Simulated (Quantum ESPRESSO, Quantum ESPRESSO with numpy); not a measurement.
## RbCl: polar coupling, polarons and model mobilities

Wanted: Fröhlich constants, polaron energies and a first estimate of mobilities in RbCl.

Main program and level: Quantum ESPRESSO 7.5; DFT PBEsol, scalar-relativistic, plane waves, PseudoDojo norm-conserving pseudopotentials.

The database entry behind the starting cell differs from later determinations by our own check (about 0.5 % short), so it need not match the best structure at ambient conditions.

**1. The starting structure**

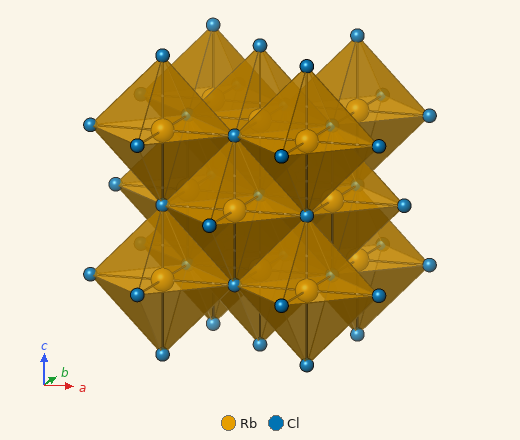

The cell as given, slightly off an axis (rubidium orange, chlorine blue). This picture shows the conventional cell, with its axes. Some periodic images of atoms are drawn too.

**2. Ground state**

The self-consistent density of the unstrained cell, on which its band runs build.

Contents of scf.in:

```
 &control
    calculation='scf',
    prefix='x',
    outdir='./tmp',
    pseudo_dir='./pseudo',
    tprnfor=.true.,
    tstress=.true.,
 /
 &system
    ibrav=0,
    nat=2,
    ntyp=2,
    ecutwfc=58.0,
    occupations='fixed',
    nbnd=10,
 /
 &electrons
    conv_thr=1.0d-12,
    mixing_beta=0.7,
    electron_maxstep=100,
 /
ATOMIC_SPECIES
 Rb     85.4678  Rb.upf
 Cl     35.4500  Cl.upf
CELL_PARAMETERS angstrom
     0.000000000    3.274000000    3.274000000
     3.274000000    0.000000000    3.274000000
     3.274000000    3.274000000    0.000000000
ATOMIC_POSITIONS crystal
 Rb     0.000000000   0.000000000   0.000000000
 Cl     0.500000000   0.500000000   0.500000000
K_POINTS automatic
 6 6 6 0 0 0
```

Run with:

```bash
> OMP_NUM_THREADS=1 mpirun -n 4 pw.x -nk 4 -in scf.in > scf.out
```

Log:

```text
Program PWSCF v.7.5

     This program is part of the open-source Quantum ESPRESSO suite
     for quantum simulation of materials; please cite
         "P. Giannozzi et al., J. Phys.:Condens. Matter 21 395502 (2009);
         "P. Giannozzi et al., J. Phys.:Condens. Matter 29 465901 (2017);
         "P. Giannozzi et al., J. Chem. Phys. 152 154105 (2020);
     in publications or presentations arising from this work. More details at

     Message from routine setup:
[...]
Total force =     0.000000     Total SCF correction =     0.000000

     Computing stress (Cartesian axis) and pressure

          total   stress  (Ry/bohr**3)                   (kbar)     P=       -0.49
  -0.00000336   0.00000000   0.00000000           -0.49        0.00        0.00
  -0.00000000  -0.00000336   0.00000000           -0.00       -0.49        0.00
   0.00000000   0.00000000  -0.00000336            0.00        0.00       -0.49

     Writing all to output data dir ./tmp/x.save/ :
     XML data file, charge density, pseudopotentials, collected wavefunctions

   JOB DONE.
[key lines of the parts left out:]
!    total energy              =     -87.09085336 Ry
convergence has been achieved in  11 iterations
```

Elapsed: 4.9 s, on 4 MPI ranks of Intel Xeon 6975P-C (Granite Rapids), shared host; peak memory 0.08 GiB; 18 s of CPU time.

Numbers from this step:

```
free energy                  : -1184.9314 eV
energy per atom              : -592.4657 eV
volume per atom              : 35.09 Å³
pressure                     : -0.04900 GPa
gap on the ground-state mesh : 4.890 eV
```

At this level the gap is 4.89 eV on the k-mesh of the self-consistent run, which can miss the band edges.

**3. Effective masses**

Central differences along 13 directions give the curvature at each extremum. Two step lengths are used, which the caption names.

Contents of bands.in:

```
 &control
  verbosity = 'high'
    calculation='bands',
    prefix='x',
    outdir='./tmp',
    pseudo_dir='./pseudo',
 /
 &system
  nbnd = 16
    ibrav=0,
    nat=2,
    ntyp=2,
    ecutwfc=58.0,
    occupations='fixed',
 /
 &electrons
  diago_full_acc = .true.
  diago_thr_init = 1.0d-9
    conv_thr=1.0d-12,
    mixing_beta=0.7,
    electron_maxstep=100,
 /
ATOMIC_SPECIES
 Rb     85.4678  Rb.upf
 Cl     35.4500  Cl.upf
CELL_PARAMETERS angstrom
     0.000000000    3.274000000    3.274000000
     3.274000000    0.000000000    3.274000000
     3.274000000    3.274000000    0.000000000
ATOMIC_POSITIONS crystal
 Rb     0.000000000   0.000000000   0.000000000
 Cl     0.500000000   0.500000000   0.500000000
K_POINTS crystal
 106
   0.000000000  0.000000000  0.000000000 1
   0.000000000  0.004168586  0.004168586 1
   0.004168586  0.000000000  0.004168586 1
   0.004168586  0.004168586  0.000000000 1
   0.002947636  0.002947636  0.005895271 1
  -0.002947636  0.002947636  0.000000000 1
   0.002947636  0.005895271  0.002947636 1
  -0.002947636  0.000000000  0.002947636 1
      [... 98 more points cut here ...]
```

Run with:

```bash
> OMP_NUM_THREADS=1 mpirun -n 4 pw.x -nk 4 -in bands.in > bands.out
```

Log:

```text
[banner, memory and clock lines left out]
Program PWSCF v.7.5

     Atomic positions and unit cell read from directory:
     ./tmp/x.save/

     Message from routine setup:
     using ibrav=0 with symmetry is DISCOURAGED, use correct ibrav instead

     G-vector sticks info

     bravais-lattice index     =            0
     lattice parameter (alat)  =       8.7497  a.u.
     unit-cell volume          =     473.6555 (a.u.)^3
     number of atoms/cell      =            2
     number of atomic types    =            2
     number of electrons       =        16.00
[...]
k = 0.0059-0.0000 0.0000 (  3527 PWs)   bands (ev):

   -22.7701 -10.9043  -6.8227  -6.8227  -6.8227   1.0768   1.0772   1.0772
[...]
k =-0.0000 0.0059 0.0000 (  3527 PWs)   bands (ev):

[...]
k =-0.0000-0.0000 0.0059 (  3527 PWs)   bands (ev):

[...]
[... levels at further points cut ...]
          k = 0.0128-0.0128-0.0128 (  3527 PWs)   bands (ev):

   -22.7700 -10.9045  -6.8228  -6.8228  -6.8226   1.0734   1.0759   1.0759
     5.9757   8.9792   8.9868   8.9868   9.9643   9.9643  13.0308  17.9072

     XML data file, pseudopotentials, collected wavefunctions
```

Run time: 20 s. Hardware: 4 MPI ranks; peak memory 0.08 GiB.

This step gave:

```
gap                             : 4.890 eV
least direct gap at the extrema : 4.890 eV
```

Principal masses from central differences at 0.008 and 0.03 1/Å; none where several bands meet, where no mass tensor could be fitted or where the gap at the point is too small for a parabola; 0.04 and 0.08 1/Å away from Γ, extrapolated to zero step, since the plane-wave count jumps with k. Band extrema:

```csv
band,point,k1,k2,k3,valleys in the zone,degeneracy,E - E_VBM (eV),direct gap there (eV),m1 (m_e),m2 (m_e),m3 (m_e),DOS mass of one valley (m_e),conductivity mass (m_e),non-parabolicity (1/eV)
conduction,Γ,0,0,0,1,1,4.89,4.89,0.416,0.416,0.416,0.416,0.416,-
valence,Γ,0,0,0,1,3,0,4.89,-,-,-,-,-,-
```

The refined gap is 4.890 eV, within a few meV of the value on the ground-state mesh. The valence top is threefold here, which spin–orbit coupling would split.

**4. Deformation potentials**

Levels of different cells share no zero. Differences between bands need none; single edges are taken against the potential at the nuclei and a deep semicore band.

This step: DFT PBEsol, scalar-relativistic, plane waves, PseudoDojo norm-conserving pseudopotentials (Quantum ESPRESSO with numpy post-processing).

This step gave:

```
bulk modulus                            : 16.4 GPa
conduction volume potential             : -0.505 eV, from the deepest semicore band
valence volume potential                : 2.435 eV, from the deepest semicore band
C11                                     : 38.4 GPa
C12                                     : 5.3 GPa
C44                                     : 5.1 GPa
shear deformation potential b           : -0.466 eV (Bir-Pikus, valence band at Γ)
shear deformation potential d           : -0.745 eV (Bir-Pikus, valence band at Γ)
effective acoustic potentials           : 0.51, 2.72 eV, electrons and holes, as the scattering model takes them: the volume part, with a shear part where a uniaxial potential or b and d were obtained; below cubic symmetry the r.m.s. over the strain directions that were run, each counted once
volume deformation potential of the gap : -2.94 eV, dE_gap/dlnV
pressure coefficient of the gap         : 179.4 meV/GPa
```

Central differences at +-0.01; hydro per unit volume strain; trig: xy = yz = xz; mean over a degenerate set; potential at the nuclei: smooth potential under a Gaussian of 0.2 Å, mean over atoms; neither reference gives absolute potentials. Deformation, by row:

```csv
strain,band,point,kx (Å⁻¹),ky (Å⁻¹),kz (Å⁻¹),"dE/d(strain), from the electrostatic potential at the nuclei (eV)",the same from the deepest semicore band (eV),lowest branch less the mean (eV),highest branch less the mean (eV)
hydro,conduction,Γ,0,0,0,-1.665,-0.505,-,-
hydro,valence,Γ,0,0,0,1.275,2.435,0,0
zz,conduction,Γ,0,0,0,-1.66,-0.5,-,-
zz,valence,Γ,0,0,0,1.274,2.435,-0.931,0.466
trig,conduction,Γ,0,0,0,-0.012,-0.009,-,-
trig,valence,Γ,0,0,0,0.006,0.009,-2.582,1.291
```

One per cent more volume, by uniform scaling, moves the gap of 4.89 eV by -29 meV.

**5. Linear response at Γ**

The response to fields and displacements at Γ gives ε∞, the Born charges and the optical modes.

This step: DFT PBEsol, scalar-relativistic, plane waves, PseudoDojo norm-conserving pseudopotentials (Quantum ESPRESSO 7.5).

Contents of ph.in:

```
phonons
 &inputph
    prefix='x',
    outdir='./tmp',
    fildyn='g.dyn',
    tr2_ph=1.0d-16,
    epsil=.true.,
 /
0.000000000 0.000000000 0.000000000
```

scf.in is that of step 2.

Run with:

```bash
> OMP_NUM_THREADS=1 mpirun -n 4 ph.x -nk 4 -in ph.in > ph.out
```

Log:

```text
[banner, memory and clock lines left out]
Program PHONON v.7.5

     ./tmp/x.save/

     IMPORTANT: XC functional enforced from input :
     Exchange-correlation= PBESOL
                           (   1   4  10   8   0   0   0)
     Any further DFT definition will be discarded
     Please, verify this is what you really want

     G-vector sticks info

     Reading collected, re-writing distributed wavefunctions in ./tmp/

     Number and degeneracy of irreps per q-point
       N         xq(1)         xq(2)         xq(3)   N irreps
[...]
freq (    1) =      -0.102607 [THz] =      -3.422611 [cm-1]
     freq (    2) =      -0.102607 [THz] =      -3.422611 [cm-1]
     freq (    3) =      -0.102607 [THz] =      -3.422611 [cm-1]
     freq (    4) =       3.360960 [THz] =     112.109546 [cm-1]
     freq (    5) =       3.360960 [THz] =     112.109546 [cm-1]
     freq (    6) =       3.360960 [THz] =     112.109546 [cm-1]
 **************************************************************************

     Mode symmetry, O_h (m-3m)  point group:

     freq (   1-   3) =         -3.4  [cm-1]   --> T_1u G_15  G_4- I
     freq (   4-   6) =        112.1  [cm-1]   --> T_1u G_15  G_4- I
```

Run time: 53 s. Hardware: 4 MPI ranks; peak memory 0.31 GiB.

Numbers from this step:

| Quantity | Value |
| --- | --- |
| Γ frequencies | -3.42, -3.42, -3.42, 112.1, 112.1, 112.1 cm⁻¹ (negative: imaginary), no sum rule, no LO-TO term |
| Γ symmetry | T_1u G_15 G_4- I, T_1u G_15 G_4- I, T_1u G_15 G_4- I, T_1u G_15 G_4- I, T_1u G_15 G_4- I, T_1u G_15 G_4- I |

ε∞:

```
2.39 0.00 0.00
0.00 2.39 0.00
0.00 0.00 2.39
```

Born charge (rows field, columns displacement), before the sum rule (e), principal values of the symmetric part by kind of site:

```csv
atom,atoms with these values,low,middle,high,mean
Rb1,1,1.17,1.17,1.17,1.17
Cl2,1,-1.17,-1.17,-1.17,-1.17
```

In full for Rb1:

```
1.17 0.00 0.00
0.00 1.17 0.00
0.00 0.00 1.17
```

Normalised displacements of the dynamical-matrix file; no sum rule. Modes at Γ, with each element's share of the kinetic energy:

```csv
mode,frequency (cm⁻¹),symmetry,Rb %,Cl %
1,-3.4,T_1u G_15 G_4- I,71,29
2,-3.4,T_1u G_15 G_4- I,71,29
3,-3.4,T_1u G_15 G_4- I,71,29
4,112.1,T_1u G_15 G_4- I,29,71
5,112.1,T_1u G_15 G_4- I,29,71
6,112.1,T_1u G_15 G_4- I,29,71
```

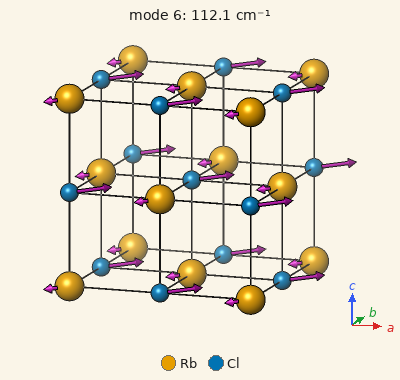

Displacement patterns of mode 6 at Γ; arrows are exaggerated. Some periodic images of atoms are drawn too.

**6. dynmat.x**

The dynamical matrix is diagonalised with the sum rule, and the modes' dipoles give the ionic part of the static constant.

Contents of dynmat.in:

```
 &input
    fildyn='g.dyn',
    asr='simple',
    fileig='dynmat.eig',
    lperm=.true.,
 /
```

Run with:

```bash
> dynmat.x -in dynmat.in > dynmat.out
```

Log:

```text
[banner, memory and clock lines left out]
Program DYNMAT v.7.5

     Reading Dynamical Matrix from file g.dyn
     ...Force constants read
     ...epsilon and Z* read
     A direction for q was not specified:TO-LO splitting will be absent

     Polarizability (A^3 units)
     multiply by 0.683354 for Clausius-Mossotti correction
         7.764354    0.000000    0.000000
        -0.000000    7.764354    0.000000
         0.000000    0.000000    7.764354

     IR activities are in (D/A)^2/amu units

# mode   [cm-1]    [THz]      IR
    1     -0.00   -0.0000    0.0000
    2     -0.00   -0.0000    0.0000
    3     -0.00   -0.0000    0.0000
    4    112.06    3.3596    1.2521
    5    112.06    3.3596    1.2521
    6    112.06    3.3596    1.2521

Electronic dielectric permittivity tensor (relative, adimensional)
[...]
... with zone-center polar mode contributions
[...]
0.000000    5.419773    0.000000
         0.000000    0.000000    5.419773
```

It took 0.72 s on 1 thread; peak memory 0.31 GiB.

This step gave:

```
frequencies : 0, 0, 0, 112.1, 112.1, 112.1 cm⁻¹
```

Unit eigenvectors of the mass-weighted matrix after the sum rule; no LO-TO term. Modes at Γ, with each element's share of the kinetic energy:

```csv
mode,frequency (cm⁻¹),symmetry,Rb %,Cl %
1,0.0,T_1u G_15 G_4- I,71,29
2,0.0,T_1u G_15 G_4- I,71,29
3,0.0,T_1u G_15 G_4- I,71,29
4,112.1,T_1u G_15 G_4- I,29,71
5,112.1,T_1u G_15 G_4- I,29,71
6,112.1,T_1u G_15 G_4- I,29,71
```

Each mode apart, no LO-TO term. Lines of the infrared spectrum (strongest = 100):

```csv
position (cm⁻¹),lines merged,label,"IR intensity, relative"
112,3,T_1u G_15 G_4- I,100
```

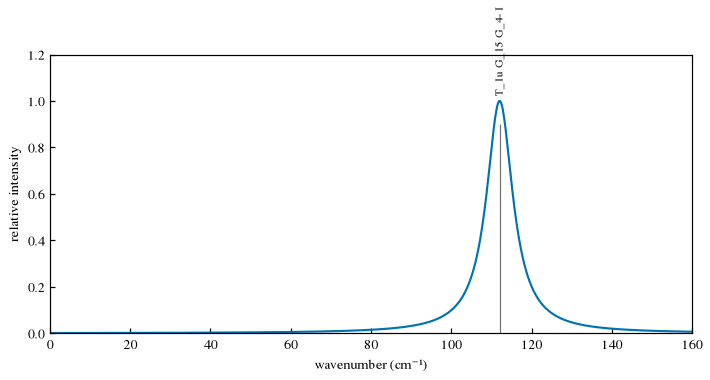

The infrared spectrum, broadened with Lorentzians of width 8 cm⁻¹; bars mark the lines.

ε₀ (ions relaxed, fixed cell):

```
5.42 0.00 0.00
0.00 5.42 0.00
0.00 0.00 5.42
```

**7. Zone-centre modes with the field of longitudinal waves**

Contents of dynmat.in:

```
 &input
    fildyn='g.dyn',
    asr='simple',
    fileig='dynmat.eig',
    q(1)=1.0,
    q(2)=0.0,
    q(3)=0.0,
 /
```

Run with:

```bash
> dynmat.x -in dynmat.in > dynmat.out
```

Log:

```text
[banner, memory and clock lines left out]
Program DYNMAT v.7.5

     Reading Dynamical Matrix from file g.dyn
     ...Force constants read
     ...epsilon and Z* read

     Polarizability (A^3 units)
     multiply by 0.683354 for Clausius-Mossotti correction
         7.764354    0.000000    0.000000
        -0.000000    7.764354    0.000000
         0.000000    0.000000    7.764354

     IR activities are in (D/A)^2/amu units

# mode   [cm-1]    [THz]      IR
    1     -0.00   -0.0000    0.0000
    2     -0.00   -0.0000    0.0000
    3      0.00    0.0000    0.0000
    4    112.06    3.3596    1.2521
    5    112.06    3.3596    1.2521
    6    168.75    5.0590    1.2521
```

Run time: 0.79 s. Hardware: 1 thread; peak memory 0.31 GiB.

Numbers from this step:

```yaml
frequencies: 0, 0, 0, 112.1, 112.1, 168.8 cm⁻¹
```

**8. Models fed with these numbers**

The masses and dielectric data now enter closed formulas: Feynman's polaron for polar coupling.

This step: DFT PBEsol, scalar-relativistic, plane waves, PseudoDojo norm-conserving pseudopotentials (Quantum ESPRESSO with numpy post-processing).

Isotropic Froehlich model, one effective LO mode; binding, v, w, mass and radius near 0 K, while the mobility takes v and w at 300 K. Polarons, by row:

```csv
carrier,Froehlich alpha,alpha hw (meV),Feynman binding energy (meV),v,w,model mass v²/w² (band masses),radius (Å),Hellwarth mobility at 300 K (cm²/Vs)
electron,3.85,80.5,85.9,3.59,2.34,2.36,25.2,12
hole,12.6,264,416,20.9,1.11,354,2.42,0.0466
```

Polar modes alone. Electron mobility, Hellwarth polaron against temperature:

```csv
temperature (K),"electron mobility, Hellwarth polaron (cm²/Vs)"
100,33.7
150,19.2
200,15
300,12
400,10.7
500,9.89
700,8.86
```

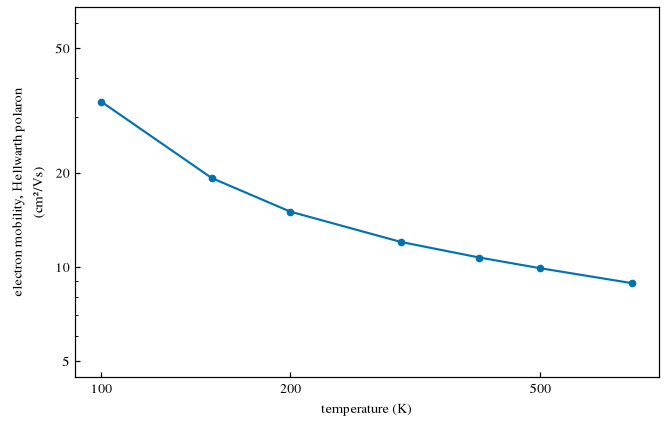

Electron mobility, Hellwarth polaron, plotted against temperature.

Polar modes alone. Table of hole mobility, Hellwarth polaron by temperature:

```csv
temperature (K),"hole mobility, Hellwarth polaron (cm²/Vs)"
100,0.986
150,0.194
200,0.082
300,0.0466
400,0.0466
500,0.0529
700,0.068
```

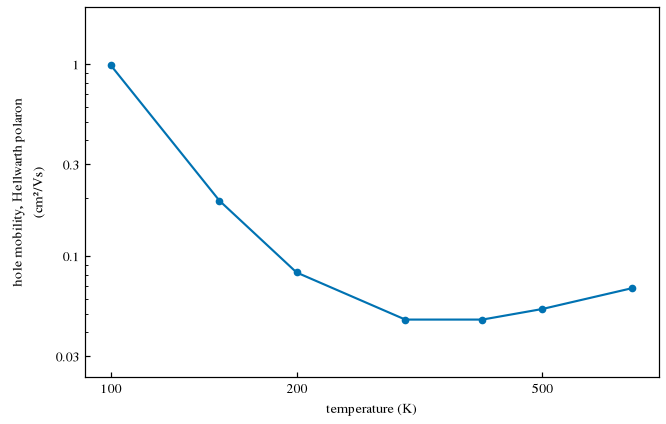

Hole mobility, Hellwarth polaron against temperature.

Formulas: α = (e²/4πε₀ħ)(1/ε∞ − 1/ε₀)√(m/2ħω) with the density-of-states mass of one valley; Feynman's variational v and w at temperature (Ōsaka), with Hellwarth's mobility on the conductivity mass; acoustic rate ∝ D² kT g(E)/C; Brooks–Herring impurities; elastic rates added at each energy, and the polar term solved with its in-scattering on Rode's ladder of energies E ± ħω; hydrogenic level 13.6 eV · m/ε₀² on the conductivity mass.

The models took:

| Item | Value |
| --- | --- |
| masses from | DFT PBEsol, scalar-relativistic, plane waves, PseudoDojo norm-conserving pseudopotentials  |
| coupling from | DFT PBEsol, scalar-relativistic, plane waves, PseudoDojo norm-conserving pseudopotentials  |
| ε∞ | 2.39  |
| ε static | 5.42  |
| LO energy | 20.92 meV, effective (Hellwarth-Biaggio B) |
| longitudinal modulus | 29.2 GPa |
| potential reference | deepest semicore band  |
| electron DOS mass | 0.416 m_e, one valley and band |
| electron conductivity mass | 0.416 m_e |
| electron valleys or bands | 1  |
| hole DOS mass | 4.47 m_e, one valley and band |
| hole conductivity mass | 3.26 m_e |
| hole valleys or bands | 3  |

**9. Outcome**

```yaml
electron_polaron: α = 3.85, binding 85.9 meV, Hellwarth mobility (polar modes) 12 cm²/Vs at 300 K
hole_polaron: α = 12.6, binding 416 meV, Hellwarth mobility (polar modes) 0.0466 cm²/Vs at 300 K
```

**Reading.** The electron couples with intermediate strength. The hole couples strongly (α over 6): the continuum model fails near the lattice spacing, and a small polaron is likely. No relaxation-time mobility is given for the electron: its polar coupling is too strong for a scattering picture. No relaxation-time mobility is given for the hole: its polar coupling is too strong for a scattering picture. The continuum model cannot tell whether a carrier traps itself on a few atoms, as holes do in many halides and oxides. The polaron radius of the hole lies under the size of the cell, where the continuum picture fails. These are closed-form models on parabolic, isotropic bands, good for trends. They leave out intervalley, optical deformation and piezoelectric scattering, so where polar coupling is weak the mobilities can be several times too high, for holes up to ten times. Semilocal functionals usually give gaps that are too small, and light masses that are too light along with them. Spin–orbit coupling is left out, which can shift and split bands of the heavier elements.

[Launcher and loader lines and one remark on files are left out of these logs.]

[Logs are printed without paths, hosts, clocks, repeated set-up lines and the standing remarks that a program may print on its own settings, such as how far it seeks lower states.]

[Hosts, paths, dates, database ids (printed as entryN), source tags and the programs' standing remarks are cut or masked in the printed files.]
